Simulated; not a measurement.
**SiGeHF (singlet): wave-function methods side by side at distance Ge2–Si3 = 3.608 Å, cc-pVDZ**

How much of the correlation energy of SiGeHF (singlet) does each wave-function method recover here?

Method: cc-pVDZ, core rule «outside noble gas», up to 20 orbitals frozen; program: unnamed code, Gaussian basis.

Plan: UHF; CCSD(T) on RHF; CCSD(T) on UHF; BCCD(T) on RHF; CISD; CCSDT(Q) on RHF; CASSCF and MRCISD+Q, 2 electrons in 2 orbitals; CASSCF and NEVPT2, 2 electrons in 2 orbitals; CASSCF and MRCISD+Q, 8 electrons in 8 orbitals; CASSCF and NEVPT2, 8 electrons in 8 orbitals.

50 further runs of the same task are left out: 2 for a mislabelled method, 1 for a known fault of the program, 44 that didn't finish, 3 set aside as unsound or not needed.

## 1. What is computed

The geometry derives from a PBE0/def2-TZVP stationary point (not a proven minimum). One bond is set to the value named and the two fragments are kept rigid. No spin-orbit coupling is included. The filled d shell of Ge may be among the frozen orbitals whatever the setting's name suggests; the logs give the count.

4 atoms, charge 0, spin multiplicity 1.

Atoms are counted from 1 here; the program's logs count them from 0.

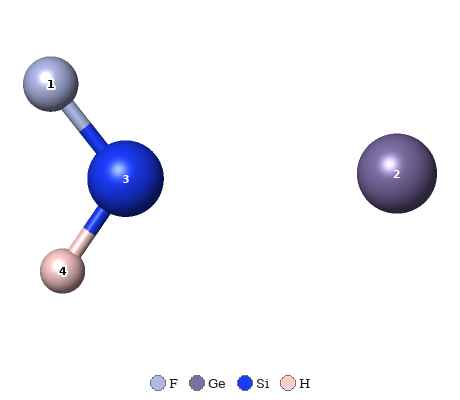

The geometry (fluorine light blue, germanium purple, silicon blue, hydrogen pink); atoms are numbered from 1 in the order of the file.

In the tables R marks a restricted determinant and U an unrestricted one; 'frontier' is the active space of 8 electrons in 8 orbitals; 'pair' is the active space of 2 electrons in 2 orbitals; energies count from the table's Hartree-Fock row.

## 2. UHF

Input file in.yaml:

```yaml
crystal:
  periodic: [false, false, false]
  atoms:
    - {symbol: F, position_ang: [0.000000, -0.390074, -3.147724]}
    - {symbol: Ge, position_ang: [0.000000, -0.172892, 1.598812]}
    - {symbol: Si, position_ang: [0.000000, 0.638652, -1.916733]}
    - {symbol: H, position_ang: [0.000000, 2.016755, -2.483864]}
basis:
  gaussian: {orbitals: cc-pVDZ}
magnetization: {spin_polarized: true, initial_magnetization: 0}
hamiltonian: {xc: hf}
output: {orbitals: {seedname: orbitals}}
```

On the command line:

```sh
> dft run in.yaml --threads 1 --pin off --events-out ev --progress --plain --max-ram 2393MiB
```

What it wrote:

```text
Functional definition: HF
  name "HF"
  cite "Fock, Z. Phys. 61, 126 (1930) doi:10.1007/BF01340294"
  parent pbe
  exchange = exact_x
  correlation = 0
686 factors; integrals over basis functions are off by at most 1.1e-3 eV
mean field evaluation 1: about -67049.8983 eV, gradient 1.9e1 eV
mean field evaluation 2: about -67049.9026 eV, gradient 1.9e1 eV
mean field evaluation 4: about -67053.4372 eV, gradient 2.8e0 eV
mean field evaluation 8: about -67053.8367 eV, gradient 2.2e-1 eV
mean field evaluation 16: about -67054.0030 eV, gradient 1.0e0 eV
mean field evaluation 32: about -67055.0900 eV, gradient 3.0e-3 eV
mean field evaluation 64: about -67054.5793 eV, gradient 4.0e-1 eV
mean field evaluation 96: about -67055.0880 eV, gradient 8.8e-3 eV
mean field evaluation 128: about -67055.0409 eV, gradient 2.6e-1 eV
mean field evaluation 160: about -67054.8175 eV, gradient 8.0e-1 eV
mean field evaluation 192: about -67054.6967 eV, gradient 5.2e-1 eV
mean field evaluation 224: about -67055.0777 eV, gradient 3.5e-1 eV
mean field evaluation 256: about -67051.6060 eV, gradient 8.1e0 eV
mean field evaluation 288: about -67055.0824 eV, gradient 3.4e-2 eV
mean field evaluation 320: about -67050.3515 eV, gradient 1.9e1 eV
mean field evaluation 352: about -67052.4971 eV, gradient 2.5e0 eV
mean field evaluation 384: about -67055.0749 eV, gradient 1.1e0 eV
mean field evaluation 416: about -67055.0506 eV, gradient 4.2e-1 eV
mean field -67055.09004073 eV, -2464.2291074242 hartree, gradient 7.4e-6 eV, S^2 1.223234; 15 other end points of the search recorded, 0 dependent functions left out
reference -67055.09004073 eV, -2464.2291074242 hartree; 28, 28 occupied and 36, 36 virtual orbitals, 686 factors
Total energy: -67055.09004073 eV, -2464.2291074242 hartree
```

Wall time 16 s (1 thread of Arm Neoverse V1, shared host).

From the report: ⟨S²⟩ of the determinant 1.223 (pure singlet: 0.00). The determinant is far from a pure spin state, so its energy mixes those of several spin states (harmless only where they are near-degenerate, as at dissociation).

The unrestricted solution breaks the spin symmetry, so the restricted determinant is unstable here.

## 3. CCSD(T) on RHF

Changes to in.yaml since step 2:

```diff
@@ -9,4 +9,3 @@
   gaussian: {orbitals: cc-pVDZ}
-magnetization: {spin_polarized: true, initial_magnetization: 0}
-hamiltonian: {xc: hf}
-output: {orbitals: {seedname: orbitals}}
+magnetization: {spin_polarized: false}
+correlation: {method: ccsd_t, electrons: outside_noble_gas}
```

Same command.

What it wrote, shortened:

```text
Functional definition: HF
  name "HF"
  cite "Fock, Z. Phys. 61, 126 (1930) doi:10.1007/BF01340294"
  parent pbe
[...]
686 factors; integrals over basis functions are off by at most 1.1e-3 eV
[...]
mean field -67053.83820671 eV, -2464.1831033727 hartree, gradient 1.8e-6 eV, S^2 0.000000; 12 other end points of the search recorded, 0 dependent functions left out; unrestricted orbitals would lower it
[...]
determinant -67053.83820671 eV, -2464.1831033727 hartree, with singles and doubles -67063.80424474 eV, -2464.5493485151 hartree
determinant -67053.77524472 eV, -2464.1807895622 hartree, with singles and doubles -67063.70670599 eV, -2464.5457640320 hartree
determinant -67052.80524206 eV, -2464.1451426220 hartree, with singles and doubles -67063.03826989 eV, -2464.5211994583 hartree
determinant -67053.83820671 eV, -2464.1831033727 hartree, with singles and doubles -67063.84686962 eV, -2464.5509149504 hartree
determinant -67053.77524472 eV, -2464.1807895622 hartree, with singles and doubles -67063.75931884 eV, -2464.5476975185 hartree
[...]
unrestricted determinant -67055.09004067 eV, -2464.2291074222 hartree, S^2 1.2232
20 core orbitals not correlated: weight in the atoms' cores, before any rotation towards them, 1.000 or more for the frozen orbitals, at most 0.000 for the correlated occupied ones
reference -67053.83820671 eV, -2464.1831033727 hartree; 8, 8 occupied and 36, 36 virtual orbitals, 686 factors
second order -8.78835181 eV of doubles, -0.00000000 eV of singles
cycle   1  -10.00866480 eV  change   -1.9e-6 eV  update   6.0e-6
[...]
cycle   3  -10.00867907 eV  change   -1.0e-5 eV  update   4.5e-6
perturbative correction -0.27474289 eV, -0.0100966150 hartree
Total energy: -67064.12162867 eV, -2464.5610121594 hartree
```

Run time: 13 s. Hardware: 1 thread of Arm Neoverse V1, shared host.

From the report: correlation -10.2834 eV; T1 0.030; largest double amplitude 0.31.

## 4. CCSD(T) on UHF

Changes to in.yaml since step 3:

```diff
@@ -9,3 +9,3 @@
   gaussian: {orbitals: cc-pVDZ}
-magnetization: {spin_polarized: false}
+magnetization: {spin_polarized: true, initial_magnetization: 0}
 correlation: {method: ccsd_t, electrons: outside_noble_gas}
```

The command is unchanged.

What it wrote, shortened:

```text
Functional definition: HF
  name "HF"
  cite "Fock, Z. Phys. 61, 126 (1930) doi:10.1007/BF01340294"
  parent pbe
[...]
686 factors; integrals over basis functions are off by at most 1.1e-3 eV
[...]
mean field -67055.09004073 eV, -2464.2291074242 hartree, gradient 4.2e-9 eV, S^2 1.223230; 45 other end points of the search recorded, 0 dependent functions left out
determinant -67055.09004073 eV, -2464.2291074242 hartree, with singles and doubles -67064.50965388 eV, -2464.5752718227 hartree
determinant -67055.08235005 eV, -2464.2288247970 hartree, with singles and doubles -67064.51115407 eV, -2464.5753269537 hartree
determinant -67055.06401962 eV, -2464.2281511664 hartree, with singles and doubles -67064.52025531 eV, -2464.5756614183 hartree
determinant -67054.81862141 eV, -2464.2191329483 hartree, with singles and doubles -67064.10426310 eV, -2464.5603739865 hartree
[...]
determinant -67054.58055814 eV, -2464.2103842845 hartree, with singles and doubles -67064.16617362 eV, -2464.5626491560 hartree
determinant -67054.54570220 eV, -2464.2091033522 hartree, with singles and doubles -67064.12276164 eV, -2464.5610537952 hartree
determinant -67054.52962372 eV, -2464.2085124791 hartree, with singles and doubles -67064.11090142 eV, -2464.5606179400 hartree
20 core orbitals not correlated: weight in the atoms' cores, before any rotation towards them, 1.000 or more for the frozen orbitals, at most 0.000 for the correlated occupied ones
reference -67055.06401962 eV, -2464.2281511664 hartree; 8, 8 occupied and 36, 36 virtual orbitals, 686 factors
second order -8.40328480 eV of doubles, -0.00000000 eV of singles
cycle   1  -9.51410303 eV  change   -5.2e-6 eV  update   8.5e-6
perturbative correction -0.27392630 eV, -0.0100666059 hartree
WARN: the results are in doubt because among natural orbitals the method converges to other amplitudes
Total energy: -67064.85204895 eV, -2464.5878546097 hartree
In doubt: among natural orbitals the method converges to other amplitudes
```

It took 2.5 min on 1 thread of Arm Neoverse V1, shared host.

From the report: ⟨S²⟩ of the determinant 1.024 (pure singlet: 0.00); correlation -9.7880 eV; T1 0.018; largest double amplitude 0.28. The determinant is far from a pure spin state, so its energy mixes those of several spin states (harmless only where they are near-degenerate, as at dissociation). Mind the lines of doubt at the end of the log.

## 5. BCCD(T) on RHF

Changes to in.yaml since step 4:

```diff
@@ -9,3 +9,3 @@
   gaussian: {orbitals: cc-pVDZ}
-magnetization: {spin_polarized: true, initial_magnetization: 0}
-correlation: {method: ccsd_t, electrons: outside_noble_gas}
+magnetization: {spin_polarized: false}
+correlation: {method: bccd_t, electrons: outside_noble_gas}
```

The command is unchanged.

What it wrote, shortened:

```text
Functional definition: HF
  name "HF"
  cite "Fock, Z. Phys. 61, 126 (1930) doi:10.1007/BF01340294"
  parent pbe
[...]
686 factors; integrals over basis functions are off by at most 1.1e-3 eV
[...]
mean field -67053.83820671 eV, -2464.1831033727 hartree, gradient 1.8e-6 eV, S^2 0.000000; 12 other end points of the search recorded, 0 dependent functions left out; unrestricted orbitals would lower it
[...]
determinant -67053.83820671 eV, -2464.1831033727 hartree, with singles and doubles -67063.80424474 eV, -2464.5493485151 hartree
determinant -67053.77524472 eV, -2464.1807895622 hartree, with singles and doubles -67063.70670599 eV, -2464.5457640320 hartree
determinant -67052.80524206 eV, -2464.1451426220 hartree, with singles and doubles -67063.03826989 eV, -2464.5211994583 hartree
determinant -67053.83820671 eV, -2464.1831033727 hartree, with singles and doubles -67063.84686962 eV, -2464.5509149504 hartree
determinant -67053.77524472 eV, -2464.1807895622 hartree, with singles and doubles -67063.75931884 eV, -2464.5476975185 hartree
[...]
unrestricted determinant -67055.09004067 eV, -2464.2291074222 hartree, S^2 1.2232
20 core orbitals not correlated: weight in the atoms' cores, before any rotation towards them, 1.000 or more for the frozen orbitals, at most 0.000 for the correlated occupied ones
reference -67053.83820671 eV, -2464.1831033727 hartree; 8, 8 occupied and 36, 36 virtual orbitals, 686 factors
second order -8.78835181 eV of doubles, -0.00000000 eV of singles
cycle   1  -9.98659489 eV  change    2.2e-2 eV  update   2.4e-2
[...]
cycle  15  -9.96121770 eV  change   -4.9e-7 eV  update   1.2e-5
perturbative correction -0.31962550 eV, -0.0117460204 hartree
Total energy: -67064.11904991 eV, -2464.5609173916 hartree
```

It took 13 s on 1 thread of Arm Neoverse V1, shared host.

From the report: correlation -10.2808 eV; largest double amplitude 0.28.

## 6. CISD

Changes to in.yaml since step 5:

```diff
@@ -9,3 +9,2 @@
   gaussian: {orbitals: cc-pVDZ}
-magnetization: {spin_polarized: false}
-correlation: {method: bccd_t, electrons: outside_noble_gas}
+correlation: {active_space: {ras: {orbitals: [8, 0, 36], electrons: 16, max_holes: 2, max_particles: 2}, fixed_orbitals: true}}
```

The command is unchanged.

What it wrote:

```text
Functional definition: HF
  name "HF"
  cite "Fock, Z. Phys. 61, 126 (1930) doi:10.1007/BF01340294"
  parent pbe
  exchange = exact_x
  correlation = 0
686 factors; integrals over basis functions are off by at most 1.1e-3 eV
mean field evaluation 1: about -67049.8983 eV, gradient 2.8e1 eV
mean field evaluation 2: about -67049.9026 eV, gradient 2.8e1 eV
mean field evaluation 4: about -67053.4372 eV, gradient 3.9e0 eV
mean field evaluation 8: about -67053.8367 eV, gradient 3.1e-1 eV
mean field evaluation 16: about -67053.7773 eV, gradient 3.8e-3 eV
mean field evaluation 32: about -67053.7808 eV, gradient 2.4e-1 eV
mean field evaluation 64: about -67053.7773 eV, gradient 3.8e-3 eV
mean field evaluation 96: about -67051.8610 eV, gradient 2.3e1 eV
mean field -67053.83820671 eV, -2464.1831033727 hartree, gradient 1.8e-6 eV, S^2 0.000000; 11 other end points of the search recorded, 0 dependent functions left out
reference -67053.83820671 eV, -2464.1831033727 hartree; 28, 28 occupied and 36, 36 virtual orbitals, 686 factors
state -67062.56036569 eV, -2464.5036368031 hartree
Total energy: -67062.56036569 eV, -2464.5036368031 hartree
```

Run time: 6 s. Hardware: 1 thread of Arm Neoverse V1, shared host.

From the report: 61,345 determinants.

(Part 1 of 2 ends here.)
